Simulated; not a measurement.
# CsLuS2: band edges against volume, part 3 of 4

Aim: follow the gap, extrema and masses of CsLuS2 with volume. The cell was relaxed beforehand at this level; its volume lies 3.5 % under that of the starting entry.

DFT PBEsol, scalar-relativistic, plane waves, PAW.

So far, gap (eV): step 5 (curvature at the band edges, V/V0 1.06) 1.99; step 8 (V/V0 1.03) 1.93.

### 9. Another volume, V/V0 0.97

The next volume of the series.

The cell differs from the one that the last finished run ended in (a 8.299 → 8.146 Å, b 8.299 → 8.146 Å, c 8.299 → 8.146 Å).

File input.yaml:

```yaml
crystal:
  lattice:
    - [1.9554494487, 1.1289792656, 7.8269144774]
    - [-1.9554494487, 1.1289792656, 7.8269144774]
    - [0.0, -2.2579585313, 7.8269144774]
  atoms:
    - { symbol: Cs, position: [1.0, 0.0, 0.0] }
    - { symbol: Lu, position: [0.5, 0.5, 0.5] }
    - { symbol: S, position: [0.772994733, 0.772994733, 0.772994733] }
    - { symbol: S, position: [0.227005267, 0.227005267, 0.227005267] }
kpoints:
  mp_grid: { grid: [9, 9, 9] }
hamiltonian:
  xc: pbesol
scf:
  occupations: { method: gaussian, width: 0.02 }
output:
  forces: true
  stress: true
  eigenvalues: true
  write_density: true
  write_potential: true
  elf: true
  volumetric_format: npy
relax:
  adjacent_minimum: "off"
  f_tol: 0.001
  max_steps: 60
  cell: { stress_tol: 0.02, fix: [volume] }
```

On the command line:

```console
dft run input.yaml --threads 4 --pin off --max-ram 8192MiB --backend cpu --events-out ev --progress --plain --runs-dir out
```

Numbers of over 12 decimals in the logs are rounded to 6 here.

Log:

```text
[...]
Crystal: 4 atoms, lattice volume = 103.675 Å³
Basis set: ecut = 420 eV, 2055 PW (Γ), FFT grids on a1−a2, a2, −a2+a3, exchange–correlation on 54×120×54 points (8 copies of the dense FFT grid, shifted against one another)
Bands: 28, of which v1, the nominal top of the filled ones, is band 23 counted from 1 (22 counted from 0)
Symmetry: 12 space group operations
[...]
--- Relaxed structure (4 steps of the walk, 3 accepted, 1 SCFs on fresh bases) ---
[...]
cell:  # Å, volume = 103.6751 Å³
    - [1.953570, 1.127894, 7.841979]
    - [-1.953570, 1.127894, 7.841979]
    - [0, -2.255789, 7.841979]
  atoms:
    - { symbol: Cs, position: [1.000000, 0.0, 0.0] }
    - { symbol: Lu, position: [0.500000, 0.500000, 0.500000] }
    - { symbol: S, position: [0.772322, 0.772322, 0.772322] }
    - { symbol: S, position: [0.227678, 0.227678, 0.227678] }
[key lines of the parts left out:]
SCF converged after 5 iterations
Free energy (F): -21974.434040 eV
Fermi energy:    9.188513 eV
P = ⅓ Tr σ = 1.5408 GPa (15.408 kbar)
```

Elapsed: 27 s, on 4 threads of Arm Neoverse V1, shared host; peak memory 0.6 GiB.

Relaxation path:

| step | energy less that of the first step (eV) | largest force component (eV/Å) | pressure (GPa) | volume (Å³) |
| --- | --- | --- | --- | --- |
| 1 | 0.0000 | 0.1549 | 1.80 | 103.68 |
| 2 | 0.0027 | 0.2185 | 1.18 | 103.68 |
| 3 | -0.0026 | 0.0010 | 1.54 | 103.68 |
| 4 | -0.0026 | 0.0000 | 1.54 | 103.68 |
| 5* | -0.0026 | 0.0000 | 1.54 | 103.68 |

Relaxation steps marked * repeat the geometry before them on a plane-wave basis chosen anew for their cell, so energy and pressure can jump there. Relaxation step 2 was tried and not accepted.

The run keeps the 12 symmetry operations that it works with, so distortions that break them were not tested.

| conventional cell, symmetrised | before | after | change |
| --- | --- | --- | --- |
| a (Å) | 3.911 | 3.907 | -0.1 % |
| b (Å) | 3.911 | 3.907 | -0.1 % |
| c (Å) | 23.481 | 23.526 | +0.2 % |
| volume (Å³/atom) | 25.92 | 25.92 | -0.0 % |

The atoms that moved most (Å, as changes of fractional coordinates times the final cell):

| atom | dx | dy | dz | length |
| --- | --- | --- | --- | --- |
| S4 | 0.000 | 0.000 | 0.016 | 0.016 |
| S3 | 0.000 | 0.000 | -0.016 | 0.016 |

Final coordinates:

```xyz
4
Lattice="1.9536 1.1279 7.8420 -1.9536 1.1279 7.8420 0.0000 -2.2558 7.8420" Properties=species:S:1:pos:R:3 pbc="T T T"
Cs    1.9536    1.1279    7.8420
Lu    0.0000    0.0000   11.7630
S     0.0000    0.0000   18.1696
S     0.0000    0.0000    5.3563
```

The relaxation ends with a largest force component of 3.0e-5 eV/Å.

### 10. Bands over the whole zone, band mesh 12×12×12, V/V0 0.97

File input.yaml:

```yaml
crystal:
  lattice:
    - [1.9535702757, 1.1278943245, 7.8419794086]
    - [-1.9535702757, 1.1278943245, 7.8419794086]
    - [0.0, -2.2557886491, 7.8419794086]
  atoms:
    - { symbol: Cs, position: [1.0, 0.0, 0.0] }
    - { symbol: Lu, position: [0.5, 0.5, 0.5] }
    - { symbol: S, position: [0.7723222525, 0.7723222525, 0.7723222525] }
    - { symbol: S, position: [0.2276777475, 0.2276777475, 0.2276777475] }
kpoints:
  mp_grid: { grid: [9, 9, 9] }
  band_path:
    path:
      - [[0.0, 0.0, 0.0], [0.5, 0.5, 0.5], [0.81954238, 0.18045762, 0.5]]
      - [[0.5, -0.18045762, 0.18045762], [0.5, 0.0, 0.0], [0.0, 0.0, 0.0], [0.34022881, -0.34022881, 0.0]]
      - [[0.65977119, 0.0, 0.34022881], [0.5, 0.0, 0.5], [0.0, 0.0, 0.0]]
    npoints: 8
hamiltonian:
  xc: pbesol
scf:
  occupations: { method: gaussian, width: 0.01 }
  n_extra_bands: 10
output:
  eigenvalues: true
  boltztrap: { nscf_kmesh: [12, 12, 12] }
checkpoint:
  read: start.run
  write: ck
  compress: false
  write_wavefunctions: false
  write_every: 100000
```

Log:

```text
[...]
Warning: checkpoint.read: basis.fft_grid_basis: the saved state records [[1, -1, 0], [0, 1, 0], [0, -1, 1]]; without it this run's FFT boxes would lie on [[1, 0, -1], [0, 1, -1], [0, 0, 1]]; this run lays them on the saved basis, on which the saved density and orbitals are stored
[...]
Crystal: 4 atoms, lattice volume = 103.675 Å³
Basis set: ecut = 420 eV, 2043 PW (Γ), FFT grids on a1−a2, a2, −a2+a3
[...]
--- Band table (eV; the first three rows and the last of 85) ---
  k-point 0: bands = [... 19 lower, 6.4515, 8.1854, 8.2908, 8.2908, 11.0627, 11.9136, 11.9136, 12.0152, ... 6 higher]
  k-point 1: bands = [... 19 lower, 6.5046, 7.6636, 8.0965, 8.1105, 11.3776, 11.7934, 12.2169, 12.5370, ... 6 higher]
  k-point 2: bands = [... 19 lower, 6.6237, 6.7367, 7.7472, 7.8679, 11.2309, 12.1044, 12.8587, 12.9119, ... 6 higher]
  k-point 84: bands = [... 19 lower, 6.5316, 7.6649, 7.7873, 8.0515, 11.4032, 12.1247, 12.2600, 12.4802, ... 6 higher]
[key lines of the parts left out:]
SCF converged after 2 iterations
Free energy (F): -21974.434070 eV
Fermi energy:    9.188611 eV
```

Elapsed: 11 s, on 4 threads; peak memory 0.59 GiB.

Electronic bands along the path, in eV, zero at the Fermi level of the run; v1 is the highest filled band, c1 the lowest empty one:

| point | v4 | v3 | v2 | v1 | c1 | c2 | c3 | c4 |
| --- | --- | --- | --- | --- | --- | --- | --- | --- |
| Γ | -2.74 | -1.00 | -0.90 | -0.90 | 1.87 | 2.73 | 2.73 | 2.83 |
| T | -2.69 | -1.88 | -1.00 | -1.00 | 2.28 | 2.80 | 2.82 | 2.82 |
| H2 | -3.22 | -2.52 | -2.30 | -2.17 | 2.76 | 3.71 | 3.85 | 4.68 |
| jump to H0 | -3.22 | -2.52 | -2.30 | -2.17 | 2.76 | 3.71 | 3.85 | 4.68 |
| L | -2.45 | -2.30 | -2.26 | -1.89 | 1.60 | 2.08 | 4.20 | 4.49 |
| Γ | -2.74 | -1.00 | -0.90 | -0.90 | 1.87 | 2.73 | 2.73 | 2.83 |
| S0 | -3.21 | -2.50 | -2.36 | -2.13 | 2.77 | 3.71 | 3.87 | 4.59 |
| jump to S2 | -3.21 | -2.50 | -2.36 | -2.13 | 2.77 | 3.71 | 3.87 | 4.59 |
| F | -2.94 | -2.59 | -1.71 | -1.64 | 0.86 | 3.20 | 4.25 | 4.74 |
| Γ | -2.74 | -1.00 | -0.90 | -0.90 | 1.87 | 2.73 | 2.73 | 2.83 |

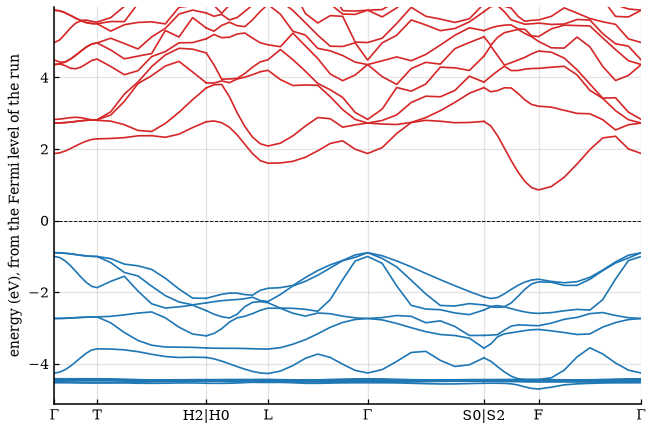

Electronic bands along the path; lines of filled and empty bands in two colours.

The path shows an indirect gap of 1.75 eV (valence top at Γ, conduction bottom at F). The least direct gap is 2.50 eV.

### 11. Curvature at the band edges, V/V0 0.97

input.yaml, the sections that differ from step 10:

```yaml
kpoints:
  mp_grid: { grid: [9, 9, 9] }
output:
  eigenvalues: true
  eigenstates:
    kpoints:
      - [0.0, -0.5, -0.5]
      - [0.002487363, -0.502487363, -0.5]
      - [0.00143608, -0.49856392, -0.502872159]
      - [0.009984718, -0.490015282, -0.490015282]
      - [0.002774293, -0.50074337, -0.502030923]
      - [0.00074337, -0.502774293, -0.497969077]
      - [0.008819093, -0.494698569, -0.492939738]
      - [-0.005301431, -0.508819093, -0.507060262]
      [... 98 more points cut here ...]
# crystal, hamiltonian, scf, checkpoint: as in step 10
```

Log:

```text
[...]
Crystal: 4 atoms, lattice volume = 103.675 Å³
Basis set: ecut = 420 eV, 2043 PW (Γ), FFT grids on a1−a2, a2, −a2+a3
Bands: 33, of which v1, the nominal top of the filled ones, is band 23 counted from 1 (22 counted from 0)
Symmetry: 12 space group operations
[...]
k-points: 85 of 729
[...]
--- Band table (eV; the first three rows and the last of 85) ---
  k-point 0: bands = [... 19 lower, 6.4515, 8.1854, 8.2908, 8.2908, 11.0627, 11.9136, 11.9136, 12.0152, ... 6 higher]
  k-point 1: bands = [... 19 lower, 6.5046, 7.6636, 8.0965, 8.1105, 11.3776, 11.7934, 12.2169, 12.5370, ... 6 higher]
  k-point 2: bands = [... 19 lower, 6.6237, 6.7367, 7.7472, 7.8679, 11.2309, 12.1044, 12.8587, 12.9119, ... 6 higher]
  k-point 84: bands = [... 19 lower, 6.5316, 7.6649, 7.7873, 8.0515, 11.4032, 12.1247, 12.2600, 12.4802, ... 6 higher]
[key lines of the parts left out:]
SCF converged after 2 iterations
Free energy (F): -21974.434070 eV
Fermi energy:    9.188611 eV
```

Elapsed: 7.8 s, on 4 threads; peak memory 0.56 GiB.

At V/V0 = 0.97 the gap is 1.75 eV, from Γ to F, against 1.93 eV (Γ to F) at 1.03.

### 12. Another volume, V/V0 0.94

The next volume of the series.

The cell differs from the one that the last finished run ended in (a 8.160 → 8.061 Å, b 8.160 → 8.061 Å, c 8.160 → 8.061 Å).

File input.yaml:

```yaml
crystal:
  lattice:
    - [1.9350787023, 1.1172182096, 7.7453781889]
    - [-1.9350787023, 1.1172182096, 7.7453781889]
    - [0.0, -2.2344364193, 7.7453781889]
  atoms:
    - { symbol: Cs, position: [1.0, 0.0, 0.0] }
    - { symbol: Lu, position: [0.5, 0.5, 0.5] }
    - { symbol: S, position: [0.772994733, 0.772994733, 0.772994733] }
    - { symbol: S, position: [0.227005267, 0.227005267, 0.227005267] }
kpoints:
  mp_grid: { grid: [9, 9, 9] }
hamiltonian:
  xc: pbesol
scf:
  occupations: { method: gaussian, width: 0.02 }
output:
  forces: true
  stress: true
  eigenvalues: true
  write_density: true
  write_potential: true
  elf: true
  volumetric_format: npy
relax:
  adjacent_minimum: "off"
  f_tol: 0.001
  max_steps: 60
  cell: { stress_tol: 0.02, fix: [volume] }
```

Log:

```text
[...]
Crystal: 4 atoms, lattice volume = 100.469 Å³
Basis set: ecut = 420 eV, 1981 PW (Γ), FFT grids on a1−a2, a2, −a2+a3, exchange–correlation on 54×108×54 points (8 copies of the dense FFT grid, shifted against one another)
Bands: 28, of which v1, the nominal top of the filled ones, is band 23 counted from 1 (22 counted from 0)
Symmetry: 12 space group operations
[...]
cell:  # Å, volume = 100.4686 Å³
    - [1.930678, 1.114677, 7.780729]
    - [-1.930678, 1.114677, 7.780729]
    - [0, -2.229355, 7.780729]
  atoms:
    - { symbol: Cs, position: [1.000000, -5.551115123125783e-17, -1.1102230246251565e-16] }
    - { symbol: Lu, position: [0.500000, 0.500000, 0.500000] }
    - { symbol: S, position: [0.771654, 0.771654, 0.771654] }
    - { symbol: S, position: [0.228346, 0.228346, 0.228346] }
[key lines of the parts left out:]
SCF converged after 6 iterations
Free energy (F): -21974.385627 eV
Fermi energy:    9.553770 eV
P = ⅓ Tr σ = 3.3439 GPa (33.439 kbar)
```

Wall time 27 s (4 threads); peak memory 0.59 GiB; 1.7 min of CPU time.

Step by step:

| step | energy less that of the first step (eV) | largest force component (eV/Å) | pressure (GPa) | volume (Å³) |
| --- | --- | --- | --- | --- |
| 1 | 0.0000 | 0.3261 | 3.91 | 100.47 |
| 2 | 0.0088 | 0.4362 | 2.64 | 100.47 |
| 3 | -0.0108 | 0.0038 | 3.36 | 100.47 |
| 4 | -0.0108 | 0.0002 | 3.34 | 100.47 |
| 5* | -0.0108 | 0.0002 | 3.34 | 100.47 |

Relaxation steps marked * repeat the geometry before them on a plane-wave basis chosen anew for their cell, so energy and pressure can jump there. Relaxation step 2 was tried and not accepted.

The run keeps the 12 symmetry operations that it works with, so distortions that break them were not tested.

| conventional cell, symmetrised | before | after | change |
| --- | --- | --- | --- |
| a (Å) | 3.870 | 3.861 | -0.2 % |
| b (Å) | 3.870 | 3.861 | -0.2 % |
| c (Å) | 23.236 | 23.342 | +0.5 % |
| volume (Å³/atom) | 25.12 | 25.12 | +0.0 % |

The atoms that moved most (Å, as changes of fractional coordinates times the final cell):

| atom | dx | dy | dz | length |
| --- | --- | --- | --- | --- |
| S3 | 0.000 | 0.000 | -0.031 | 0.031 |
| S4 | 0.000 | 0.000 | 0.031 | 0.031 |

The relaxed structure:

```xyz
4
Lattice="1.9307 1.1147 7.7807 -1.9307 1.1147 7.7807 0.0000 -2.2294 7.7807" Properties=species:S:1:pos:R:3 pbc="T T T"
Cs    1.9307    1.1147    7.7807
Lu    0.0000    0.0000   11.6711
S     0.0000    0.0000   18.0121
S     0.0000    0.0000    5.3301
```

The relaxation ends with a largest force component of 1.9e-4 eV/Å.

### 13. Bands over the whole zone, band mesh 12×12×12, V/V0 0.94

File input.yaml:

```yaml
crystal:
  lattice:
    - [1.9306778568, 1.1146773803, 7.7807285307]
    - [-1.9306778568, 1.1146773803, 7.7807285307]
    - [0.0, -2.2293547607, 7.7807285307]
  atoms:
    - { symbol: Cs, position: [1.0, 0.0, 0.0] }
    - { symbol: Lu, position: [0.5, 0.5, 0.5] }
    - { symbol: S, position: [0.7716539985, 0.7716539985, 0.7716539985] }
    - { symbol: S, position: [0.2283460015, 0.2283460015, 0.2283460015] }
kpoints:
  mp_grid: { grid: [9, 9, 9] }
  band_path:
    path:
      - [[0.0, 0.0, 0.0], [0.5, 0.5, 0.5], [0.8196508, 0.1803492, 0.5]]
      - [[0.5, -0.1803492, 0.1803492], [0.5, 0.0, 0.0], [0.0, 0.0, 0.0], [0.3401746, -0.3401746, 0.0]]
      - [[0.6598254, 0.0, 0.3401746], [0.5, 0.0, 0.5], [0.0, 0.0, 0.0]]
    npoints: 8
hamiltonian:
  xc: pbesol
scf:
  occupations: { method: gaussian, width: 0.01 }
  n_extra_bands: 10
output:
  eigenvalues: true
  boltztrap: { nscf_kmesh: [12, 12, 12] }
checkpoint:
  read: start.run
  write: ck
  compress: false
  write_wavefunctions: false
  write_every: 100000
```

Log:

```text
[...]
Crystal: 4 atoms, lattice volume = 100.469 Å³
Basis set: ecut = 420 eV, 1971 PW (Γ), FFT grids on a1−a2, a2, −a2+a3
Bands: 33, of which v1, the nominal top of the filled ones, is band 23 counted from 1 (22 counted from 0)
Symmetry: 12 space group operations
[...]
k-points: 85 of 729
[...]
--- Band table (eV; the first three rows and the last of 85) ---
  k-point 0: bands = [... 19 lower, 6.8213, 8.6006, 8.7082, 8.7082, 11.4692, 12.3146, 12.3146, 12.5509, ... 6 higher]
  k-point 1: bands = [... 19 lower, 6.8770, 8.0540, 8.4927, 8.5186, 11.7782, 12.2184, 12.6308, 13.0443, ... 6 higher]
  k-point 2: bands = [... 19 lower, 6.9990, 7.0981, 8.1418, 8.2320, 11.5897, 12.5540, 13.2946, 13.3319, ... 6 higher]
  k-point 84: bands = [... 19 lower, 6.9062, 8.0517, 8.1845, 8.4546, 11.8059, 12.5606, 12.6756, 12.9075, ... 6 higher]
[key lines of the parts left out:]
SCF converged after 2 iterations
Free energy (F): -21974.385655 eV
Fermi energy:    9.553872 eV
```

The job ended after 10 s (4 threads; peak memory 0.58 GiB; 40 s of CPU time).

Electronic bands along the path, in eV, zero at the Fermi level of the run; v1 is the highest filled band, c1 the lowest empty one:

| point | v4 | v3 | v2 | v1 | c1 | c2 | c3 | c4 |
| --- | --- | --- | --- | --- | --- | --- | --- | --- |
| Γ | -2.73 | -0.95 | -0.85 | -0.85 | 1.92 | 2.76 | 2.76 | 3.00 |
| T | -2.68 | -1.86 | -0.96 | -0.96 | 2.34 | 2.86 | 2.86 | 2.86 |
| H2 | -3.22 | -2.57 | -2.33 | -2.18 | 2.85 | 3.76 | 3.91 | 4.80 |
| jump to H0 | -3.22 | -2.57 | -2.33 | -2.18 | 2.85 | 3.76 | 3.91 | 4.80 |
| L | -2.46 | -2.33 | -2.29 | -1.86 | 1.57 | 2.08 | 4.29 | 4.68 |
| Γ | -2.73 | -0.95 | -0.85 | -0.85 | 1.92 | 2.76 | 2.76 | 3.00 |
| S0 | -3.21 | -2.55 | -2.39 | -2.14 | 2.86 | 3.77 | 3.94 | 4.71 |
| jump to S2 | -3.21 | -2.55 | -2.39 | -2.14 | 2.86 | 3.77 | 3.94 | 4.71 |
| F | -3.03 | -2.62 | -1.66 | -1.61 | 0.80 | 3.27 | 4.39 | 4.86 |
| Γ | -2.73 | -0.95 | -0.85 | -0.85 | 1.92 | 2.76 | 2.76 | 3.00 |

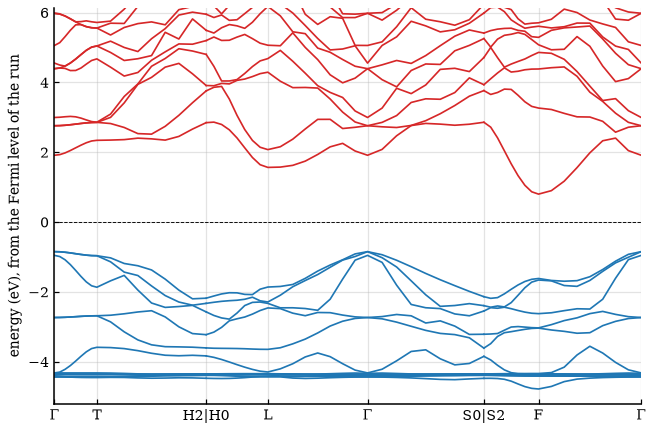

Electronic bands along the path; lines of filled and empty bands in two colours.

On this path the gap is indirect, 1.65 eV, with the valence top at Γ and the conduction bottom at F. The least direct gap is 2.42 eV.

### 14. Curvature at the band edges, V/V0 0.94

input.yaml, the sections that differ from step 13:

```yaml
kpoints:
  mp_grid: { grid: [9, 9, 9] }
output:
  eigenvalues: true
  eigenstates:
    kpoints:
      - [0.0, -0.5, -0.5]
      - [0.002458215, -0.502458215, -0.5]
      - [0.001419251, -0.498580749, -0.502838503]
      - [0.009906731, -0.490093269, -0.490093269]
      - [0.002741783, -0.500734659, -0.502007124]
      - [0.000734659, -0.502741783, -0.497992876]
      - [0.008743338, -0.494733104, -0.492994883]
      - [-0.005266896, -0.508743338, -0.507005117]
      [... 98 more points cut here ...]
# crystal, hamiltonian, scf, checkpoint: as in step 13
```

Log:

```text
[...]
Crystal: 4 atoms, lattice volume = 100.469 Å³
Basis set: ecut = 420 eV, 1971 PW (Γ), FFT grids on a1−a2, a2, −a2+a3
Bands: 33, of which v1, the nominal top of the filled ones, is band 23 counted from 1 (22 counted from 0)
Symmetry: 12 space group operations
[...]
k-points: 85 of 729
[...]
--- Band table (eV; the first three rows and the last of 85) ---
  k-point 0: bands = [... 19 lower, 6.8213, 8.6006, 8.7082, 8.7082, 11.4692, 12.3146, 12.3146, 12.5509, ... 6 higher]
  k-point 1: bands = [... 19 lower, 6.8770, 8.0540, 8.4927, 8.5186, 11.7782, 12.2184, 12.6308, 13.0443, ... 6 higher]
  k-point 2: bands = [... 19 lower, 6.9990, 7.0981, 8.1418, 8.2320, 11.5897, 12.5540, 13.2946, 13.3319, ... 6 higher]
  k-point 84: bands = [... 19 lower, 6.9062, 8.0517, 8.1845, 8.4546, 11.8059, 12.5606, 12.6756, 12.9075, ... 6 higher]
[key lines of the parts left out:]
SCF converged after 2 iterations
Free energy (F): -21974.385655 eV
Fermi energy:    9.553872 eV
```

Elapsed: 7.1 s, on 4 threads; peak memory 0.55 GiB.

Principal masses from central differences at 0.008 and 0.03 1/Å; none where several bands meet, where no mass tensor could be fitted or where the gap at the point is too small for a parabola. Band extrema:

| band | point | k1 | k2 | k3 | valleys in the zone | degeneracy | E - E_VBM (eV) | direct gap there (eV) | m1 (m_e) | m2 (m_e) | m3 (m_e) | DOS mass of one valley (m_e) | conductivity mass (m_e) | non-parabolicity (1/eV) |
| --- | --- | --- | --- | --- | --- | --- | --- | --- | --- | --- | --- | --- | --- | --- |
| conduction | F | 0 | -0.5 | -0.5 | 3 | 1 | 1.648 | 2.418 | 0.237 | 0.388 | 1.27 | 0.488 | 0.395 | - |
| valence | Γ | 0 | 0 | 0 | 1 | 2 | 0 | 2.761 | - | - | - | - | - | - |

At V/V0 = 0.94 the gap is 1.65 eV, from Γ to F, against 1.75 eV (Γ to F) at 0.97.

### 15. Another volume, V/V0 0.9

The next volume of the series.

The cell differs from the one that the last finished run ended in (a 8.094 → 7.945 Å, b 8.094 → 7.945 Å, c 8.094 → 7.945 Å).

File input.yaml:

```yaml
crystal:
  lattice:
    - [1.9072319715, 1.1011408922, 7.6339184014]
    - [-1.9072319715, 1.1011408922, 7.6339184014]
    - [0.0, -2.2022817844, 7.6339184014]
  atoms:
    - { symbol: Cs, position: [1.0, 0.0, 0.0] }
    - { symbol: Lu, position: [0.5, 0.5, 0.5] }
    - { symbol: S, position: [0.772994733, 0.772994733, 0.772994733] }
    - { symbol: S, position: [0.227005267, 0.227005267, 0.227005267] }
kpoints:
  mp_grid: { grid: [9, 9, 9] }
hamiltonian:
  xc: pbesol
scf:
  occupations: { method: gaussian, width: 0.02 }
output:
  forces: true
  stress: true
  eigenvalues: true
relax:
  adjacent_minimum: "off"
  f_tol: 0.001
  max_steps: 60
  cell: { stress_tol: 0.02, fix: [volume] }
```

Log:

```text
[...]
Crystal: 4 atoms, lattice volume = 96.193 Å³
Basis set: ecut = 420 eV, 1885 PW (Γ), FFT grids on a1−a3, a2−a3, a3, exchange–correlation on 54×54×108 points (8 copies of the dense FFT grid, shifted against one another)
Bands: 28, of which v1, the nominal top of the filled ones, is band 23 counted from 1 (22 counted from 0)
Symmetry: 12 space group operations
[...]
--- Relaxed structure (5 steps of the walk, 4 accepted, 1 SCFs on fresh bases) ---
[...]
cell:  # Å, volume = 96.1934 Å³
    - [1.898569, 1.096139, 7.703741]
    - [-1.898569, 1.096139, 7.703741]
    - [0, -2.192279, 7.703741]
  atoms:
    - { symbol: Cs, position: [1.0, -5.551115123125783e-17, 0.0] }
    - { symbol: Lu, position: [0.5, 0.5, 0.5] }
    - { symbol: S, position: [0.770775, 0.770775, 0.770775] }
    - { symbol: S, position: [0.229225, 0.229225, 0.229225] }
[key lines of the parts left out:]
SCF converged after 7 iterations
Free energy (F): -21974.259149 eV
Fermi energy:    10.081956 eV
P = ⅓ Tr σ = 6.2353 GPa (62.353 kbar)
```

Run time: 28 s. Hardware: 4 threads; peak memory 0.58 GiB; 1.8 min of CPU time.

The relaxation ends with a largest force component of 3.8e-5 eV/Å.

(Continued in part 4 of 4.)

[Launcher and loader lines and one remark on files are left out of these logs.]

[Logs are printed without paths, hosts, clocks, repeated set-up lines and the standing remarks that a program may print on its own settings, such as how far it seeks lower states.]

[Hosts, paths, dates, database ids (printed as entryN), source tags and the programs' standing remarks are cut or masked in the printed files.]
